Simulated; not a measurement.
# Single-point calculation, with input and output: NiS2 (part 1 of 2)

NiS2 (Pa-3, 12 atoms in the cell), computed with DFT PBE, scalar-relativistic, plane waves, PAW, spin-polarised.

The structure derives from an entry of the Crystallography Open Database. Figures and captions count atoms from 1; the log counts them from 0 in places.

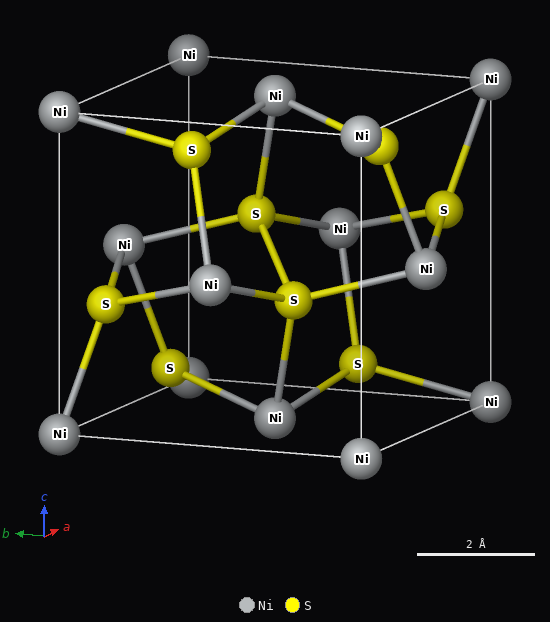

*The structure as given in the input (ball-and-stick view of the cell of the calculation, seen at an oblique angle).*

**The input**
```yaml
crystal:
  lattice:
    - [5.6199207836, 0.0, 0.0]
    - [0.0, 5.6199207836, 0.0]
    - [0.0, 0.0, 5.6199207836]
  atoms:
    - { symbol: Ni, position: [0.0, 0.0, 0.0], spin: 4.0 }
    - { symbol: Ni, position: [0.5, 0.0, 0.5], spin: 4.0 }
    - { symbol: Ni, position: [0.5, 0.5, 0.0], spin: -4.0 }
    - { symbol: Ni, position: [0.0, 0.5, 0.5], spin: -4.0 }
    - { symbol: S, position: [0.3924859344, 0.3924859344, 0.3924859344] }
    - { symbol: S, position: [0.1075140656, 0.6075140656, 0.8924859344] }
    - { symbol: S, position: [0.8924859344, 0.1075140656, 0.6075140656] }
    - { symbol: S, position: [0.6075140656, 0.8924859344, 0.1075140656] }
    - { symbol: S, position: [0.6075140656, 0.6075140656, 0.6075140656] }
    - { symbol: S, position: [0.8924859344, 0.3924859344, 0.1075140656] }
    - { symbol: S, position: [0.1075140656, 0.8924859344, 0.3924859344] }
    - { symbol: S, position: [0.3924859344, 0.1075140656, 0.8924859344] }
basis:
  ecutwfc: 420
  ecutrho_ratio: 4
kpoints:
  mp_grid: { grid: [4, 4, 4] }
hamiltonian:
  xc: pbe
scf:
  occupations: { method: gaussian, width: 0.05 }
  lower_state_search: "off"
output:
  forces: true
  stress: true
  eigenvalues: true
  populations: true
magnetization:
  spin_polarized: true
```

Command:
```bash
dft run input.yaml --threads 4 --pin off --max-ram 10240MiB --backend cpu --events-out ev --progress --plain --runs-dir out
```

**What the program printed**
```
Engine: dft, aarch64-unknown-linux-gnu
Pseudopotentials: kind: paw
Pseudopotential: Ni, paw, valence charge 18, recommended cutoff 420 eV (normal), Ni.paw
Pseudopotential: S, paw, valence charge 6, recommended cutoff 420 eV (normal), S.paw
Functional definition: PBE
  parameter kappa = 0.804
  parameter beta = 0.06672455060314922
  exchange = pbe_x(kappa = kappa, mu = beta*pi^2/3)
  correlation = pbe_c(beta = beta)
Crystal: 12 atoms, lattice volume = 177.497 Å³
Basis set: ecut = 420 eV, 3431 PW (Γ), exchange–correlation on 80×80×80 points (8 copies of the dense FFT grid, shifted against one another)
Bands: 82, of which v1, the nominal top of the filled ones, is band 60 counted from 1 (59 counted from 0)
Symmetry: 4 space group operations
Space group: P21/c (ITA 14), of the structure as read, at distance tolerance 5.6e-5 Å
Magnetic group: BNS 61.436 (UNI 534), of the structure as read, at distance tolerance 5.6e-5 Å
k-points: 30 of 64
Non-local potential: Ni, projectors of the file, l = 0: 3, l = 1: 2, l = 2: 3, l = 3: 1
Non-local potential: S, projectors of the file, l = 0: 2, l = 1: 2, l = 2: 2
PAW form: soft (Blöchl's): semilocal exchange-correlation on the pseudo side does not see the compensation charge
PAW one-centre angular grid: Ni, 590 points (default); XC on 64 Gauss nodes
PAW one-centre angular grid: S, 110 points (default); XC on 64 Gauss nodes
Initial density: superposition of atomic densities (chi_scale 0.1, normalization cell, long waves kept (reshape's long-wave potential 0.00 eV rms))
Starting moments: Σ|m| = 16 μB on 4 of 12 sites
Starting magnetic order: altermagnet, d-wave, planar spin-momentum locking; spin-degenerate planes through Γ normal to [0 1 0], [1 0 0] of the run's lattice
Initial wavefunctions: pseudopotential atomic-orbital guess
Functional: x = pbe(κ = 0.804, μ = 0.2195149727645171), c = pbe(β = 0.06672455060314922)
SCF iter   1: F=—  HF=-30574.755238 eV  |F-HF|=—  |Δ(HF+E_count)|=         —  Δρ=2.12e-1 (↑2.12e-1 ↓2.12e-1)  dr2=3.06e1  dr2_m=6.63e1  M=0.000 μB ∫|m|=4.417 μB  β_m=0.30  ethr=3.10e-3  ⟨swp⟩=5.4  Hψ=18315  notcnv=0  defer=317
preconditioner: auto → Kerker (q_TF=auto, 2.556 Å⁻¹)  [metal: Δε(μ)=0.006 eV  Ē_g=10.819 eV  σ=0.050 eV  W_gap=0.07  n_scr=56 (ndim 8)  ℏωp=26.1 eV  f_vac=0.000  D(μ)=7.65/eV (n_scr^D=80)]
spin=Collinear: Kerker preconditioning applied to the charge; magnetization (m = ρ↑ − ρ↓) channel mixes plain (no charge-response kernel on spin).
SCF iter   2: F=—  HF=-30575.822425 eV  |F-HF|=—  |Δ(HF+E_count)|=    1.07e0  Δρ=1.16e-1 (↑1.16e-1 ↓1.16e-1)  dr2=2.48e0  dr2_m=2.05e1  M=0.000 μB ∫|m|=6.049 μB  β_m=0.30  ethr=3.10e-3  ⟨swp⟩=3.0  Hψ=9835  notcnv=0  defer=840
SCF iter   3: F=—  HF=-30576.959522 eV  |F-HF|=—  |Δ(HF+E_count)|=    1.14e0  Δρ=1.00e-1 (↑9.99e-2 ↓1.00e-1)  dr2=3.52e0  dr2_m=1.56e1  M=-0.000 μB ∫|m|=5.065 μB  β_m=0.30  ethr=2.07e-3  ⟨swp⟩=2.5  Hψ=8159  notcnv=0  defer=840
SCF iter   4: F=—  HF=-30577.515658 eV  |F-HF|=—  |Δ(HF+E_count)|=   5.56e-1  Δρ=5.60e-2 (↑5.60e-2 ↓5.59e-2)  dr2=4.29e0  dr2_m=3.87e0  M=0.003 μB ∫|m|=6.173 μB  β_m=0.30  ethr=2.07e-3  ⟨swp⟩=3.0  Hψ=8293  notcnv=0  defer=840
SCF iter   5: F=—  HF=-30577.568616 eV  |F-HF|=—  |Δ(HF+E_count)|=   5.30e-2  Δρ=5.19e-2 (↑5.14e-2 ↓5.19e-2)  dr2=4.97e-2  dr2_m=4.33e0  M=-0.008 μB ∫|m|=5.268 μB  β_m=0.30  ethr=2.07e-3  ⟨swp⟩=2.0  Hψ=6449  notcnv=0  defer=840
SCF iter   6: F=—  HF=-30577.857591 eV  |F-HF|=—  |Δ(HF+E_count)|=   2.89e-1  Δρ=4.24e-2 (↑4.24e-2 ↓3.75e-2)  dr2=4.47e-2  dr2_m=2.59e0  M=0.091 μB ∫|m|=5.086 μB  β_m=0.30  ethr=4.14e-5  ⟨swp⟩=2.0  Hψ=8160  notcnv=0  defer=840
Mixer restart at iter 6: flushing history
spin-set hold released at iteration 6 (site moments contracting): the magnetisation degrees of freedom join the quasi-Newton model from the next iteration; the mixer history was flushed
SCF iter   7: F=—  HF=-30578.040122 eV  |F-HF|=—  |Δ(HF+E_count)|=   1.83e-1  Δρ=4.01e-2 (↑2.67e-2 ↓4.01e-2)  dr2=3.16e-1  dr2_m=1.81e0  M=-0.220 μB ∫|m|=4.836 μB  β_m=0.65  ethr=3.72e-5  ⟨swp⟩=2.0  Hψ=6670  notcnv=0  defer=840
SCF iter   8: F=—  HF=-30578.692858 eV  |F-HF|=—  |Δ(HF+E_count)|=   6.53e-1  Δρ=6.09e-2 (↑6.09e-2 ↓2.41e-2)  dr2=8.83e0  dr2_m=1.15e0  M=0.524 μB ∫|m|=4.289 μB  β_m=0.39  ethr=3.72e-5  ⟨swp⟩=3.0  Hψ=9583  notcnv=0  defer=840  recentre
SCF iter   9: F=—  HF=-30578.328833 eV  |F-HF|=—  |Δ(HF+E_count)|=   3.64e-1  Δρ=1.98e-2 (↑9.66e-3 ↓1.98e-2)  dr2=6.05e-1  dr2_m=2.20e-1  M=-0.342 μB ∫|m|=4.331 μB  β_m=0.48  ethr=3.72e-5  ⟨swp⟩=3.0  Hψ=9760  notcnv=0  defer=840
SCF iter  10: F=—  HF=-30578.357899 eV  |F-HF|=—  |Δ(HF+E_count)|=   2.91e-2  Δρ=1.01e-2 (↑1.01e-2 ↓2.92e-3)  dr2=1.80e-1  dr2_m=4.38e-2  M=-0.106 μB ∫|m|=3.593 μB  β_m=0.42  ethr=3.72e-5  ⟨swp⟩=2.3  Hψ=8758  notcnv=0  defer=840
SCF iter  11: F=—  HF=-30578.352846 eV  |F-HF|=—  |Δ(HF+E_count)|=   5.05e-3  Δρ=6.83e-3 (↑6.83e-3 ↓2.42e-3)  dr2=8.28e-2  dr2_m=2.31e-2  M=-0.090 μB ∫|m|=3.554 μB  β_m=0.71  ethr=3.72e-5  ⟨swp⟩=2.0  Hψ=6443  notcnv=0  defer=840
SCF iter  12: F=—  HF=-30578.361504 eV  |F-HF|=—  |Δ(HF+E_count)|=   8.66e-3  Δρ=1.70e-3 (↑1.21e-3 ↓1.70e-3)  dr2=8.16e-3  dr2_m=9.66e-4  M=-0.101 μB ∫|m|=3.260 μB  β_m=0.85  ethr=3.72e-5  ⟨swp⟩=2.0  Hψ=6176  notcnv=0  defer=840
SCF iter  13: F=—  HF=-30578.361698 eV  |F-HF|=—  |Δ(HF+E_count)|=   1.94e-4  Δρ=9.20e-4 (↑7.92e-4 ↓9.20e-4)  dr2=3.64e-3  dr2_m=1.83e-4  M=-0.076 μB ∫|m|=3.210 μB  β_m=0.93  ethr=6.80e-6  ⟨swp⟩=1.0  Hψ=4485  notcnv=0  defer=840
SCF iter  14: F=—  HF=-30578.361782 eV  |F-HF|=—  |Δ(HF+E_count)|=   8.42e-5  Δρ=8.98e-4 (↑8.98e-4 ↓4.86e-4)  dr2=1.98e-3  dr2_m=3.09e-4  M=-0.033 μB ∫|m|=3.150 μB  β_m=0.96  ethr=3.04e-6  ⟨swp⟩=1.8  Hψ=4735  notcnv=0  defer=840
SCF iter  15: F=—  HF=-30578.361944 eV  |F-HF|=—  |Δ(HF+E_count)|=   1.61e-4  Δρ=1.06e-3 (↑1.06e-3 ↓1.05e-3)  dr2=5.26e-3  dr2_m=4.52e-4  M=-0.016 μB ∫|m|=3.165 μB  β_m=0.90  ethr=1.65e-6  ⟨swp⟩=1.2  Hψ=4090  notcnv=0  defer=840  recentre
SCF iter  16: F=—  HF=-30578.361732 eV  |F-HF|=—  |Δ(HF+E_count)|=   2.11e-4  Δρ=2.14e-4 (↑2.14e-4 ↓1.84e-4)  dr2=4.24e-5  dr2_m=4.75e-5  M=-0.026 μB ∫|m|=3.179 μB  β_m=0.92  ethr=1.65e-6  ⟨swp⟩=1.6  Hψ=4554  notcnv=0  defer=840
SCF iter  17: F=—  HF=-30578.361786 eV  |F-HF|=—  |Δ(HF+E_count)|=   5.32e-5  Δρ=2.77e-4 (↑7.34e-5 ↓2.77e-4)  dr2=1.61e-4  dr2_m=1.95e-5  M=-0.006 μB ∫|m|=3.175 μB  β_m=0.92  ethr=3.54e-8  ⟨swp⟩=2.0  Hψ=7698  notcnv=0  defer=840
SCF iter  18: F=—  HF=-30578.361775 eV  |F-HF|=—  |Δ(HF+E_count)|=   1.11e-5  Δρ=4.06e-5 (↑4.06e-5 ↓2.06e-5)  dr2=4.98e-6  dr2_m=3.59e-7  M=-0.003 μB ∫|m|=3.173 μB  β_m=0.96  ethr=3.54e-8  ⟨swp⟩=2.0  Hψ=6382  notcnv=0  defer=840
SCF iter  19: F=—  HF=-30578.361775 eV  |F-HF|=—  |Δ(HF+E_count)|=   2.76e-7  Δρ=1.59e-5 (↑1.59e-5 ↓1.28e-5)  dr2=1.14e-6  dr2_m=3.07e-8  M=-0.001 μB ∫|m|=3.174 μB  β_m=0.98  ethr=4.15e-9  ⟨swp⟩=1.1  Hψ=4151  notcnv=0  defer=840
SCF iter  20: F=—  HF=-30578.361775 eV  |F-HF|=—  |Δ(HF+E_count)|=   2.15e-8  Δρ=1.21e-5 (↑6.53e-6 ↓1.21e-5)  dr2=3.94e-7  dr2_m=2.44e-8  M=0.000 μB ∫|m|=3.175 μB  β_m=0.83  ethr=9.50e-10  ⟨swp⟩=2.0  Hψ=4651  notcnv=0  defer=840
SCF iter  21: F=—  HF=-30578.361775 eV  |F-HF|=—  |Δ(HF+E_count)|=   2.58e-8  Δρ=6.61e-6 (↑4.01e-6 ↓6.61e-6)  dr2=1.58e-7  dr2_m=5.42e-9  M=0.000 μB ∫|m|=3.175 μB  β_m=0.87  ethr=3.28e-10  ⟨swp⟩=1.0  Hψ=4080  notcnv=0  defer=840
SCF iter  22: F=-30578.361775 eV  HF=-30578.361775 eV  |F-HF|=4.69e-9  |Δ(HF+E_count)|=   9.14e-9  Δρ=9.62e-7 (↑9.62e-7 ↓9.39e-7)  dr2=4.77e-9  dr2_m=1.37e-10  M=0.000 μB ∫|m|=3.175 μB  ethr=8.33e-11  ⟨swp⟩=10.3  Hψ=22814  notcnv=0
SCF 1 converged in 22 iterations: F = -30578.361775 eV  dr2 = 4.77e-9
  greatest PAW one-centre occupation: 1.001 electrons in one spin orbital (limit 2), on the Ni atom at site 1 (counted from 0), in its partial waves of l = 1
```

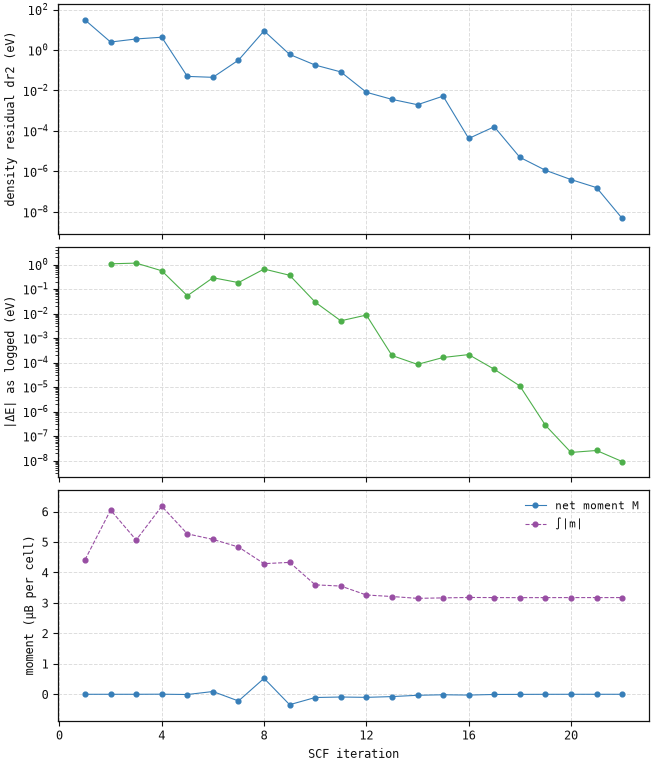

*Convergence of the self-consistent field: density residual dr2, size of the energy change and magnetic moment against the SCF iteration.*

The residual falls unevenly and jumps up by a factor of two or more 4 times on the way down. The net moment starts and ends at 0.0 μB per cell, with excursions between −0.3 and 0.5 on the way.

```
SCF converged after 22 iterations
Magnetization: 0.0000 μB (60.0000 up, 60.0000 down)
Absolute magnetization: 3.1775 μB (∫|ρ↑−ρ↓|, with the PAW one-centre terms)
Spin contamination: 1.3724 ħ² per cell (⟨S²⟩ above its minimum at these occupations)
Per-site moments (μB) at R_I (Å): [(0.6230324613055392, 0.975756803217183), (0.623032461305539, 0.975756803217183), (-0.6230179035625583, 0.975756803217183), (-0.6230179035625577, 0.975756803217183), (-0.02378857959790174, 0.8633960445369884), (-0.023788579597901652, 0.863396044536988), (0.02378912918822332, 0.863396044536988), (0.023789129188223217, 0.863396044536988), (-0.023788579597901663, 0.8633960445369884), (-0.023788579597901763, 0.863396044536988), (0.023789129188223186, 0.863396044536988), (0.023789129188223238, 0.863396044536988)]
Free energy (F): -30578.361775 eV
Harris-Foulkes:  -30578.361775 eV  (|F-HF|=4.69e-9)
Internal energy: -30578.352564 eV  (E = F + TS)
E sigma→0 (E₀):  -30578.357169 eV
Entropy (-TS):   -0.009211 eV (-0.768 meV/atom)
Fermi energy:    11.444192 eV
--- Per-component energies (eV) ---
  E_band       = -1477.030059
  E_kinetic    = 1983.650977
  E_local      = -19647.552149  (includes V_loc(G=0)·N_el)
  E_nonlocal   = 2787.981292
  E_hartree    = 8347.399919
  E_xc         = -1114.369964
  E_vxc        = -1135.375723  (∫ρ·V_xc dr)
  E_paw        = -11332.388898  (= ΣΔE_a)
  E_vpaw       = -2160.536213  (= ΣTr[D̂ρ^β])
  E_aug_tail   = 0.002192  (compensation charges beyond the density's cutoff)
  E_ewald      = -11603.075934
  E_smearing   = -0.009211  (= −TS)
  E_closure    = -0.000000  (closes the sum)
  Σ components = -30578.361775   (vs F -30578.361775, Δ=0.00e0)
```

Cost: the PBE single point behind this (12 atoms in its input) took 26 s (wall time) on 4 threads of Arm Neoverse V2, with a peak memory of 1 GiB. The host was shared, so the time is rough. The program was a development build.
